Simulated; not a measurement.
## Run report: C₂H₁₀AlN, geometry relaxation (part 1 of 2)

System: C₂H₁₀AlN.
Method: RKS PBE0-D4/def2-SVP.

The input holds or restrains some coordinates. Forces given for the steps count only the free coordinates. Figures and captions count atoms from 1; the log counts them from 0 in places.

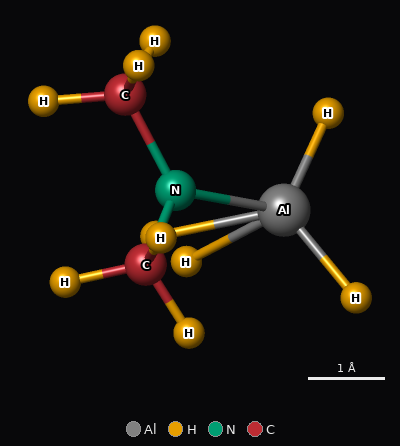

*The structure as given in the input (ball-and-stick view, seen at a tilt). Sticks mark near contacts.*

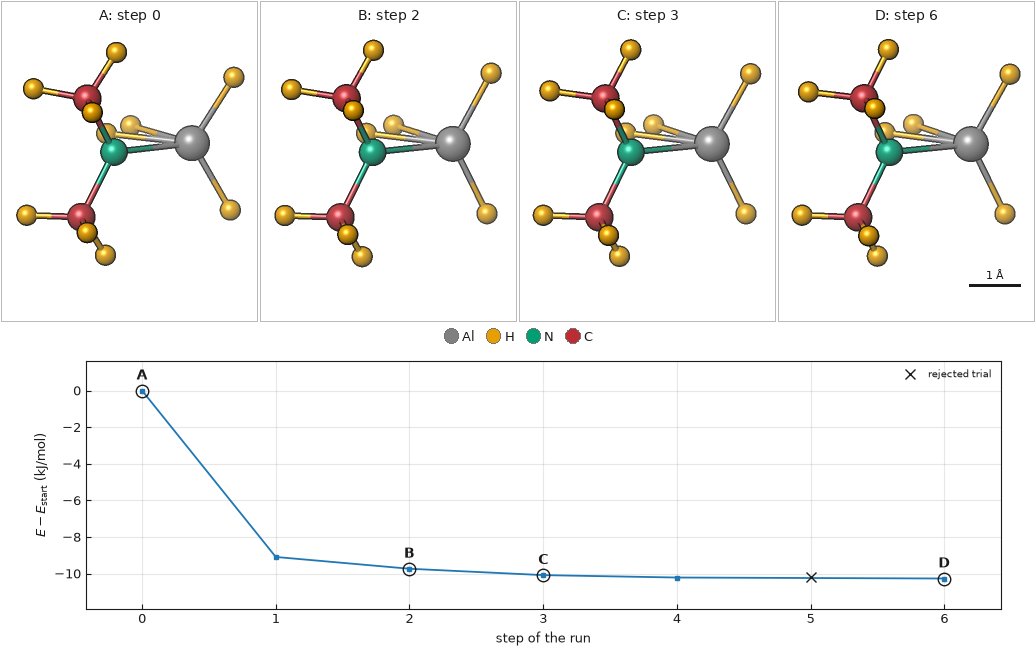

*Frames of the restrained relaxation (ball-and-stick view, seen at a tilt) above the curves, on which the letters mark them (the first geometry is step 0 here and step 1 in the log).*

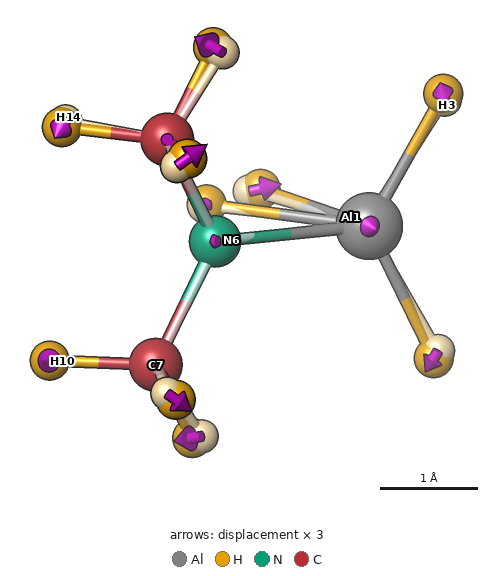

*Start (faint) and end (solid) with the displacements as pink arrows, magnified 3 times (ball-and-stick view, seen at a tilt). The two geometries are laid on each other by the best rigid fit.*

The energy falls by 10.3 kJ/mol in 6 geometry steps. The largest force component goes from 0.71 to 0.017 eV/Å. The line search rejected the trial step at point 5 (counted from 0) and went back. The atom that moves furthest after the best rigid fit is H12 (0.15 Å). Largest moves by element: H 0.15 Å, Al 0.09 Å, N 0.04 Å, C 0.03 Å. Among the contacts that change: Al1–H5 1.767 → 1.813 Å, Al1–H3 1.551 → 1.588 Å, C7–H9 1.094 → 1.108 Å, C7–H10 1.096 → 1.107 Å. Among the angles that change: H3–Al1–H4 118.8° → 125.4°, H4–Al1–H5 119.3° → 114.0°, H2–Al1–H3 107.3° → 102.2°. (Atoms are counted from 1 in the order of the input.)

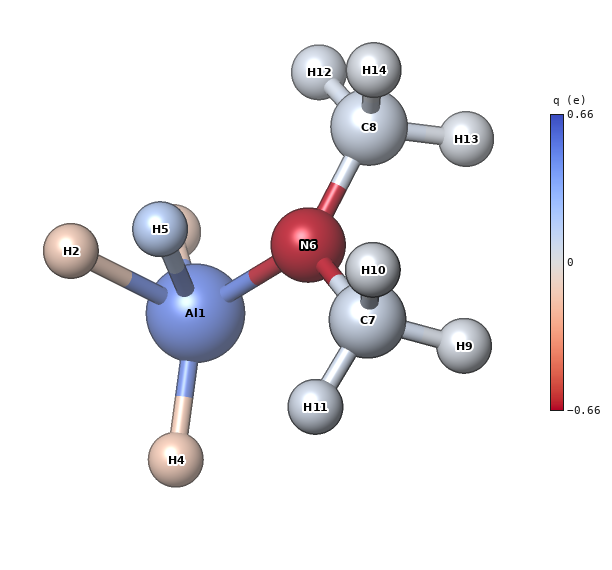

*Mulliken charges, as the colour of each atom (ball-and-stick view, seen at an oblique angle; atoms are numbered from 1 in the order of the input).*

By element: Al +0.50, H −0.16 to +0.17, N −0.63 and C +0.08 e.

The input that produced these results follows, with the program's output.

The input
```yaml
crystal:
  periodic: [false, false, false]
  atoms:
    - {symbol: Al, position_ang: [-0.367900, -1.671800, 0.310900]}
    - {symbol: H, position_ang: [-2.164200, -1.057200, 0.147100]}
    - {symbol: H, position_ang: [-0.112600, -2.664700, -0.852400]}
    - {symbol: H, position_ang: [-0.181300, -2.166800, 1.769500]}
    - {symbol: H, position_ang: [-1.449700, -0.312000, -0.008200]}
    - {symbol: N, position_ang: [0.122200, 0.102900, -0.027800]}
    - {symbol: C, position_ang: [0.363200, 1.065800, 1.033700]}
    - {symbol: C, position_ang: [0.545000, 0.601800, -1.325000]}
    - {symbol: H, position_ang: [1.421700, 1.336900, 1.084800]}
    - {symbol: H, position_ang: [-0.216500, 1.983700, 0.884600]}
    - {symbol: H, position_ang: [0.072500, 0.610000, 1.981700]}
    - {symbol: H, position_ang: [0.405000, -0.192700, -2.058900]}
    - {symbol: H, position_ang: [1.601000, 0.886000, -1.310900]}
    - {symbol: H, position_ang: [-0.038500, 1.478000, -1.629200]}
basis:
  gaussian: {orbitals: def2-SVP}
hamiltonian: {xc: pbe0, dispersion: d4}
relax: {f_tol: 0.04, max_steps: 150, escape_saddle: false, constraints: [{distance: [0, 5]}, {distance: [1, 4]}, {distance: [0, 1]}, {distance: [4, 5]}]}
```

Command:
```bash
dft run in.yaml --threads 4 --pin off --events-out ev --progress --plain --max-ram 9574MiB
```

The program's output
```
Functional definition: PBE0
  name "PBE0"
  cite "Adamo & Barone, J. Chem. Phys. 110, 6158 (1999) doi:10.1063/1.478522"
  cite "Perdew, Burke & Ernzerhof, Phys. Rev. Lett. 77, 3865 (1996) doi:10.1103/PhysRevLett.77.3865"
  parent pbe
  parameter a = 0.25
  parameter kappa = 0.804
  parameter beta = 0.06672455060314922
  exchange = (1 - a)*pbe_x(kappa = kappa, mu = beta*pi^2/3) + a*exact_x
  correlation = pbe_c(beta = beta)
1218 factors; integrals over basis functions are off by at most 3.7e-4 eV
mean field evaluation 1: about -10303.9407 eV, gradient 5.0e1 eV
mean field evaluation 2: about -10294.2415 eV, gradient 8.0e1 eV
mean field evaluation 4: about -10309.9969 eV, gradient 3.6e0 eV
mean field evaluation 8: about -10310.0501 eV, gradient 8.2e-2 eV
mean field evaluation 16: about -10310.0502 eV, gradient 5.2e-5 eV
mean field -10310.05016814 eV, -378.8873552762 hartree, gradient 5.2e-5 eV, S^2 0.000000; 0 other end points of the search recorded, 0 dependent functions left out
the calculation of the forces begins
reference -10310.05020015 eV, -378.8873564524 hartree; 21, 21 occupied and 89, 89 virtual orbitals, 1218 factors
relax step   1: F+E_penalty+E_count = -10310.27806927 eV  Δ(F+E_penalty+E_count) = +0.000e0 eV  max|allowed force component| = 7.067e-1 eV/Å  Δτ_max = 0.0000 Å  (25 SCF iters, accepted)
  distance Al 0 - N 5 held at 1.872025 Å   reaction = -1.9201e-1 eV/Å
  distance H 1 - H 4 held at 1.044007 Å   reaction = +1.4078e0 eV/Å
  distance Al 0 - H 1 held at 1.905586 Å   reaction = -2.1867e-1 eV/Å
  distance H 4 - N 5 held at 1.625852 Å   reaction = +2.4613e-1 eV/Å
these checks for a lower state are left out or cut short: starts, cluster_reference, orbital_swaps, neighbouring_geometries, increment
1218 factors; integrals over basis functions are off by at most 4.7e-4 eV
mean field -10310.14415360 eV, -378.8908091781 hartree, gradient 1.4e-5 eV, S^2 0.000000; 0 other end points of the search recorded, 0 dependent functions left out
the calculation of the forces begins
reference -10310.14418561 eV, -378.8908103543 hartree; 21, 21 occupied and 89, 89 virtual orbitals, 1218 factors
relax step   2: F+E_penalty+E_count = -10310.37229089 eV  Δ(F+E_penalty+E_count) = -9.422e-2 eV  max|allowed force component| = 3.496e-1 eV/Å  Δτ_max = 0.1051 Å  (28 SCF iters, accepted)
  distance Al 0 - N 5 held at 1.872025 Å   reaction = -2.5272e-1 eV/Å
  distance H 1 - H 4 held at 1.044007 Å   reaction = +1.6035e0 eV/Å
  distance Al 0 - H 1 held at 1.905586 Å   reaction = -1.2853e-1 eV/Å
  distance H 4 - N 5 held at 1.625852 Å   reaction = +3.3209e-1 eV/Å
these checks for a lower state are left out or cut short: starts, cluster_reference, orbital_swaps, neighbouring_geometries, increment
1218 factors; integrals over basis functions are off by at most 4.7e-4 eV
mean field -10310.15082631 eV, -378.8910543955 hartree, gradient 8.8e-5 eV, S^2 0.000000; 0 other end points of the search recorded, 0 dependent functions left out
the calculation of the forces begins
reference -10310.15085831 eV, -378.8910555715 hartree; 21, 21 occupied and 89, 89 virtual orbitals, 1218 factors
relax step   3: F+E_penalty+E_count = -10310.37896366 eV  Δ(F+E_penalty+E_count) = -6.673e-3 eV  max|allowed force component| = 1.300e-1 eV/Å  Δτ_max = 0.0290 Å  (25 SCF iters, accepted)
  distance Al 0 - N 5 held at 1.872025 Å   reaction = -2.3523e-1 eV/Å
  distance H 1 - H 4 held at 1.044007 Å   reaction = +1.5845e0 eV/Å
  distance Al 0 - H 1 held at 1.905586 Å   reaction = -1.5135e-1 eV/Å
  distance H 4 - N 5 held at 1.625852 Å   reaction = +3.2472e-1 eV/Å
these checks for a lower state are left out or cut short: starts, cluster_reference, orbital_swaps, neighbouring_geometries, increment
1218 factors; integrals over basis functions are off by at most 4.7e-4 eV
mean field evaluation 32: about -10310.1542 eV, gradient 3.7e-5 eV
mean field -10310.15423550 eV, -378.8911796812 hartree, gradient 8.6e-5 eV, S^2 0.000000; 0 other end points of the search recorded, 0 dependent functions left out
the calculation of the forces begins
reference -10310.15426750 eV, -378.8911808572 hartree; 21, 21 occupied and 89, 89 virtual orbitals, 1218 factors
relax step   4: F+E_penalty+E_count = -10310.38257302 eV  Δ(F+E_penalty+E_count) = -3.609e-3 eV  max|allowed force component| = 1.168e-1 eV/Å  Δτ_max = 0.0546 Å  (24 SCF iters, accepted)
  distance Al 0 - N 5 held at 1.872025 Å   reaction = -1.9646e-1 eV/Å
  distance H 1 - H 4 held at 1.044007 Å   reaction = +1.5922e0 eV/Å
  distance Al 0 - H 1 held at 1.905586 Å   reaction = -1.5068e-1 eV/Å
  distance H 4 - N 5 held at 1.625852 Å   reaction = +3.5919e-1 eV/Å
these checks for a lower state are left out or cut short: starts, cluster_reference, orbital_swaps, neighbouring_geometries, increment
1218 factors; integrals over basis functions are off by at most 4.7e-4 eV
mean field -10310.15558127 eV, -378.8912291373 hartree, gradient 8.4e-5 eV, S^2 0.000000; 0 other end points of the search recorded, 0 dependent functions left out
the calculation of the forces begins
reference -10310.15561332 eV, -378.8912303149 hartree; 21, 21 occupied and 89, 89 virtual orbitals, 1218 factors
relax step   5: F+E_penalty+E_count = -10310.38393503 eV  Δ(F+E_penalty+E_count) = -1.362e-3 eV  max|allowed force component| = 9.014e-2 eV/Å  Δτ_max = 0.0319 Å  (24 SCF iters, accepted)
  distance Al 0 - N 5 held at 1.872025 Å   reaction = -2.0016e-1 eV/Å
  distance H 1 - H 4 held at 1.044007 Å   reaction = +1.5889e0 eV/Å
  distance Al 0 - H 1 held at 1.905586 Å   reaction = -1.4128e-1 eV/Å
  distance H 4 - N 5 held at 1.625852 Å   reaction = +3.6223e-1 eV/Å
these checks for a lower state are left out or cut short: starts, cluster_reference, orbital_swaps, neighbouring_geometries, increment
1218 factors; integrals over basis functions are off by at most 4.8e-4 eV
mean field -10310.15543068 eV, -378.8912236030 hartree, gradient 2.1e-5 eV, S^2 0.000000; 0 other end points of the search recorded, 0 dependent functions left out
the calculation of the forces begins
reference -10310.15546278 eV, -378.8912247827 hartree; 21, 21 occupied and 89, 89 virtual orbitals, 1218 factors
relax step   6: F+E_penalty+E_count = -10310.38362270 eV  Δ(F+E_penalty+E_count) = +3.123e-4 eV  max|allowed force component| = 6.935e-2 eV/Å  Δτ_max = 0.0200 Å  (22 SCF iters, rejected (line search))
  distance Al 0 - N 5 held at 1.872025 Å   reaction = -2.3045e-1 eV/Å
  distance H 1 - H 4 held at 1.044007 Å   reaction = +1.6022e0 eV/Å
  distance Al 0 - H 1 held at 1.905586 Å   reaction = -1.6539e-1 eV/Å
  distance H 4 - N 5 held at 1.625852 Å   reaction = +3.9397e-1 eV/Å
these checks for a lower state are left out or cut short: starts, cluster_reference, orbital_swaps, neighbouring_geometries, increment
1218 factors; integrals over basis functions are off by at most 4.7e-4 eV
mean field -10310.15611066 eV, -378.8912485920 hartree, gradient 1.2e-5 eV, S^2 0.000000; 0 other end points of the search recorded, 0 dependent functions left out
the calculation of the forces begins
reference -10310.15614272 eV, -378.8912497703 hartree; 21, 21 occupied and 89, 89 virtual orbitals, 1218 factors
```

The PBE0-D4/def2-SVP run behind this (14 atoms in its input) took 11 s (wall time) on 4 threads of Intel Xeon Platinum 8488C. The host was shared, so the time is rough. The program was a development build.
